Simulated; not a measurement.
# V_O (0) in a 80-atom cell of Al2O3 (R-3c), part 2 of 2

One charge state (0) of a vacancy in Al2O3 (R-3c), run in a cell of 80 host atoms with 1 O taken out.

Plane-wave PAW DFT, PBEsol; relaxation and single points of a defect supercell.

So far: Set-up; Relaxing the atoms, PBEsol.

## Step 3: Single point

Level of this step: plane-wave PAW DFT, PBEsol; single point of a neutral defect supercell on the structure relaxed with PBEsol; PAW set soft_1.

Defect states can disperse in a cell of this size, so the energy is taken again at a 2×2×2 shifted mesh, on the relaxed structure. This run also reports how far each state near the gap is spread.

The sampling is now a 2×2×2 shifted mesh.

The input, q0.point/input.yaml:

```yaml
crystal:
  checkpoint: "../q0.relax.run"
  host: checkpoint
basis:
  ecutwfc: 420
  xc_grid: 2
hamiltonian:
  xc: pbesol
  pseudopotentials: { kind: paw, paw: { folder: soft_1 }, xc_functional: pbe }
kpoints:
  mp_grid: { grid: [2, 2, 2], shift: [0.5, 0.5, 0.5] }
scf:
  occupations: { method: fermi_dirac, width: 0.01 }
  max_iter: 60
output:
  forces: true
  eigenvalues: true
  charged_corrections:
    epsilon: [3.29, 3.29, 3.26]
    static_epsilon: [9.66, 9.66, 11.75]
    defect_position: [0.625, 0.277916, 0.472084]
  eigenstates: { localisation: true }
  populations: true
  band_densities: [{ bands: [v1, v1] }, { bands: [c1, c1] }]
  write_density: true
  write_potential: true
  volumetric_format: npy
checkpoint:
  read: "../q0.relax.run"
  write: "../q0.point.run"
  compress: false
  write_wavefunctions: false
  write_every: 100000
```

Launch:

```sh
$ dft run input.yaml --threads 4 --pin off --max-ram 7536MiB --backend cpu --events-out ev --progress --plain --runs-dir out
```

Numbers of over 12 decimals in the logs are rounded to 6 here.

Output:

```text
[...]
Warning: at least one further symmetry operation maps every atom of the structure, as the run holds it, onto an atom to within 2.38e-5 (fractional), and is not used: no operation is sought that the atoms, as the run holds them, miss by more than 2.00e-5, [...]
crystal.checkpoint: the structure is that of <dir>, a `relax` run, at its step 5: its result, under pbesol at a charge of 0 e; 79 atoms read, 0 with a starting moment; crystal.structure_sha256 for this input is
[...]
Crystal: 79 atoms, lattice volume = 654.364 Å³
Basis set: ecut = 420 eV, 12761 PW (Γ), exchange–correlation on 144×144×144 points (8 copies of the dense FFT grid, shifted against one another)
Bands: 268, of which v1, the nominal top of the filled ones, is band 189 counted from 1 (188 counted from 0)
Symmetry: 1 space group operations
[...]
k-points: 4 of 8 (time reversal used)
[...]
iter 1 solved again at ethr=3.30e-7 eV; its pass at ethr=3.10e-3 eV (dr2=1.25e-3 eV) is discarded
[...]
SCF iter   6: F=-43264.959155 eV  HF=-43264.959155 eV  |F-HF|=3.35e-10  |Δ(HF+E_count)|=   3.77e-8  Δρ=1.33e-6  dr2=1.02e-8  ethr=2.65e-11  ⟨swp⟩=12.2  Hψ=6791  notcnv=0
SCF 1 converged in 6 iterations: F = -43264.959155 eV  dr2 = 1.02e-8
[...]
SCF converged after 6 iterations
Free energy (F): -43264.959155 eV
[...]
Internal energy: -43264.959155 eV  (E = F + TS)
E sigma→0 (E₀):  -43264.959155 eV
Fermi energy:    12.662225 eV
[...]
--- Forces (eV/Å), atoms counted from 1 ---
  atom   1  Al     0.00327280    -0.00126532     0.01369397
  atom   2  Al     0.04604171     0.00283039     0.03079634
  [... 13 atoms left out ...]
  atom  16  O     -0.01087985    -0.03605650    -0.01252236
  [... 1 atom left out ...]
  atom  18  O     -0.01344196    -0.00182827    -0.00908613
  [... 22 atoms left out ...]
  atom  41  Al    -0.02537977    -0.03799875    -0.03065526
  [... 3 atoms left out ...]
  atom  45  O      0.01101290     0.00093087    -0.00671242
  [... 1 atom left out ...]
  atom  47  O     -0.00755005    -0.00404187    -0.01313582
  [... 4 atoms left out ...]
  atom  52  Al    -0.01716604     0.02381893     0.04060290
  atom  53  Al    -0.01184399     0.02713551    -0.03943567
  [... 3 atoms left out ...]
  atom  57  O      0.00935944     0.01055053     0.00955822
  [... 21 atoms left out ...]
  atom  79  O      0.03641615    -0.00848616     0.01246137
  max |Σ_I F_I| component: 1.96e-6 eV/Å
--- Band table (eV) ---
[...]
[... further k-points left out ...]
--- Löwdin populations: 79 sites ---
  site symbol       q [e]
     0     Al      1.7360
     1     Al      1.9807
  [... 13 atoms left out ...]
    15      O      6.7799
  [... 1 atom left out ...]
    17      O      6.7800
  [... 22 atoms left out ...]
    40     Al      1.9808
  [... 3 atoms left out ...]
    44      O      6.7827
  [... 1 atom left out ...]
    46      O      6.7810
  [... 4 atoms left out ...]
    51     Al      1.8538
    52     Al      1.8537
  [... 3 atoms left out ...]
    56      O      6.7800
  [... 21 atoms left out ...]
    78      O      6.7799
  spilling = 0.008106 (of n_electrons = 378.000000)
--- Band densities, each state counted as filled ---
  window                                       electrons  max residual (eV)  cut levels
  bands: [v1, v1]                               2.000000             1.2e-9           0
  bands: [c1, c1]                               2.000000             2.3e-4           0
```

The job ended after 23 s (4 threads of Intel Xeon 6975P-C (Granite Rapids), shared host; peak memory 3.4 GiB).

The column dr2 measures how far the density is from self-consistency, as an energy; F and HF (Harris–Foulkes) agree once it is small.

Under PBEsol at a 2×2×2 shifted mesh the largest force component on this structure is 0.05 eV/Å.

From eigenstates.tsv, first k-point; energies on the run's zero. The participation number counts the atoms that a state is spread over, of 79; bands count from 0.

```csv
spin,band,energy (eV),occupation,participation,largest share on,share
both,183,7.705,2.00,37.1,O20,0.04
both,184,7.712,2.00,31.7,O25,0.07
both,185,7.745,2.00,35.4,O7,0.07
both,186,7.889,2.00,44.5,O9,0.04
both,187,7.924,2.00,44.4,O7,0.05
both,188,10.263,2.00,9.3,Al2,0.20
both,189,14.961,0.00,65.7,Al2,0.03
both,190,15.468,0.00,12.9,Al2,0.14
both,191,15.522,0.00,13.2,Al41,0.16
both,192,15.833,0.00,18.3,Al2,0.12
both,193,16.572,0.00,72.0,Al52,0.03
```

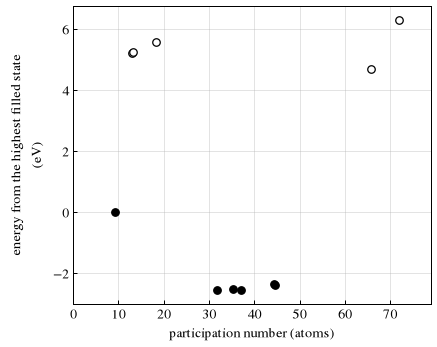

States next to the filling edge at the first k-point: energy against spread. Filled marks are occupied, open marks empty.

Under PBEsol at the first k-point of a 2×2×2 shifted mesh, the highest filled state is spread over 9 of 79 atoms, and the lowest empty one, 4.70 eV above it, is spread over 66 of 79 atoms.

Valence electrons by atom (Löwdin), nearest atoms first, with the excess over far atoms of the same element, which can also hold differences between inequivalent host sites (the log counts sites from 0):

| atom | distance from the centre (Å) | electrons | excess |
| --- | --- | --- | --- |
| Al2 | 1.71 | 1.981 | 0.247 |
| Al41 | 1.72 | 1.981 | 0.248 |
| Al52 | 1.95 | 1.854 | 0.120 |
| Al53 | 1.95 | 1.854 | 0.120 |
| O79 | 2.47 | 6.780 | -0.001 |
| O16 | 2.47 | 6.780 | -0.001 |
| O18 | 2.57 | 6.780 | -0.001 |
| O57 | 2.58 | 6.780 | -0.001 |

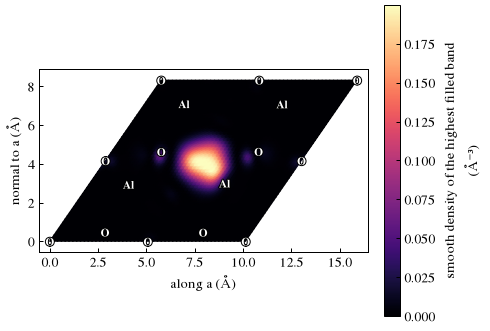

Smooth density of the highest filled band in the ac plane at fractional y = 0.278, through the centre, with atoms of Al and O within 0.45 Å of it.

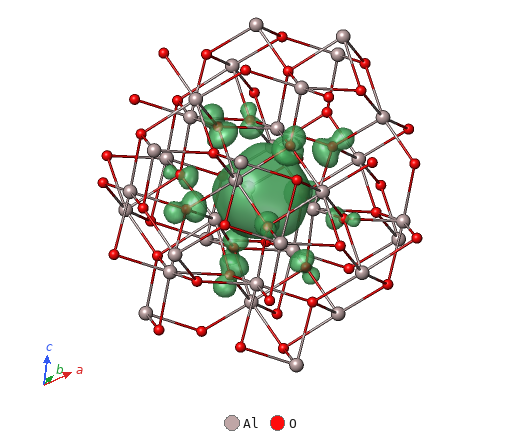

Surface of smooth density of the highest filled band = 0.03 Å⁻³, which holds about 70 % of the integral of its size. Atoms within 5.5 Å of the centre are drawn.

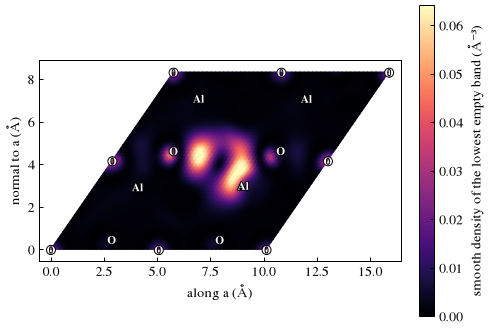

Smooth density of the lowest empty band in the ac plane at fractional y = 0.278, through the centre, with atoms of Al and O within 0.45 Å of it.

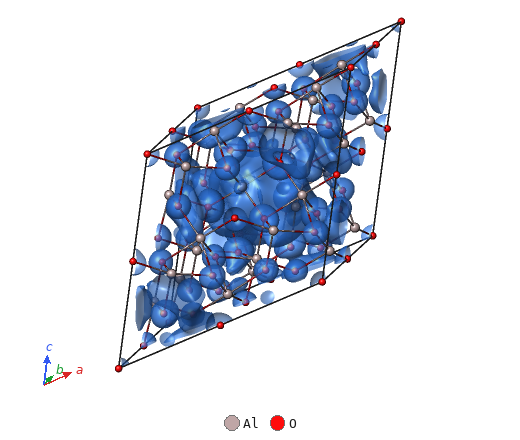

Surface of smooth density of the lowest empty band = 0.0032 Å⁻³, which holds about 70 % of the integral of its size. Bonds to atoms that aren't drawn are left out.

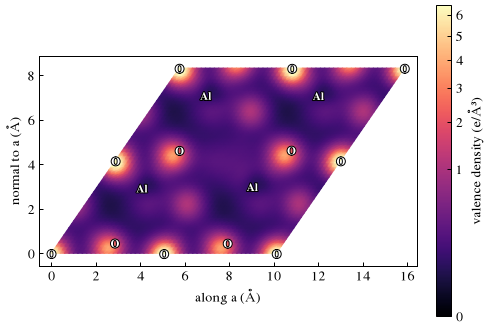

Valence density in the ac plane at fractional y = 0.278, through the centre, with atoms of Al and O within 0.45 Å of it. It is the smooth field of the valence electrons, not physical close to the nuclei. The colour scale is stretched toward low values.

## Step 4: What came out

```
charge                                                                 : 0
total moment                                                           : none, the run has no spin polarisation
energy gained in the first finished relaxation of this state as set up : 2.16 eV, from the randomly displaced start
largest displacement from the ideal sites                              : 0.12 Å
atoms nearest to the centre                                            : Al 1.71, Al 1.72, Al 1.95, Al 1.95, O 2.47, O 2.47 Å
highest filled state at the first k-point                              : spread over 9 of 79 atoms
lowest empty state at the first k-point                                : 4.70 eV above it, spread over 66 of 79 atoms
```

What this shows: At charge 0 the cell relaxes by 2.16 eV from its start (a figure that depends in part on that start) in its first finished relaxation; after the last one (PBEsol) atoms stand up to 0.12 Å from the ideal sites; at the first k-point the highest filled state is spread over 9 of 79 atoms and the lowest empty one lies 4.70 eV above it. place-levels (PBEsol) holds charge 0 at 0 μB, and puts (+1/0) at 2.68 eV and (0/−1) at 6.86 eV (with band filling) above the valence top, with a gap of 6.60 eV. The energy fell by 2.161 eV from the randomly displaced start; against the sites as typed, Al41 ends farthest off, by 0.12 Å, once the mean shift is taken out. What this leaves open: PBEsol makes the gap too small and tends to spread out bound carriers.

[Logs are printed without paths, hosts, clocks, repeated set-up lines and the standing remarks that a program may print on its own settings, such as how far it seeks lower states.]

[Hosts, paths, dates, database ids (printed as entryN), source tags and the programs' standing remarks are cut or masked in the printed files.]

[A defect's name tells the site on which it was built; relaxed atoms can leave that site.]

[For some hosts the program warned that the k-mesh of the response run may be too coarse for force constants and the static dielectric constant; such warnings are not shown here.]
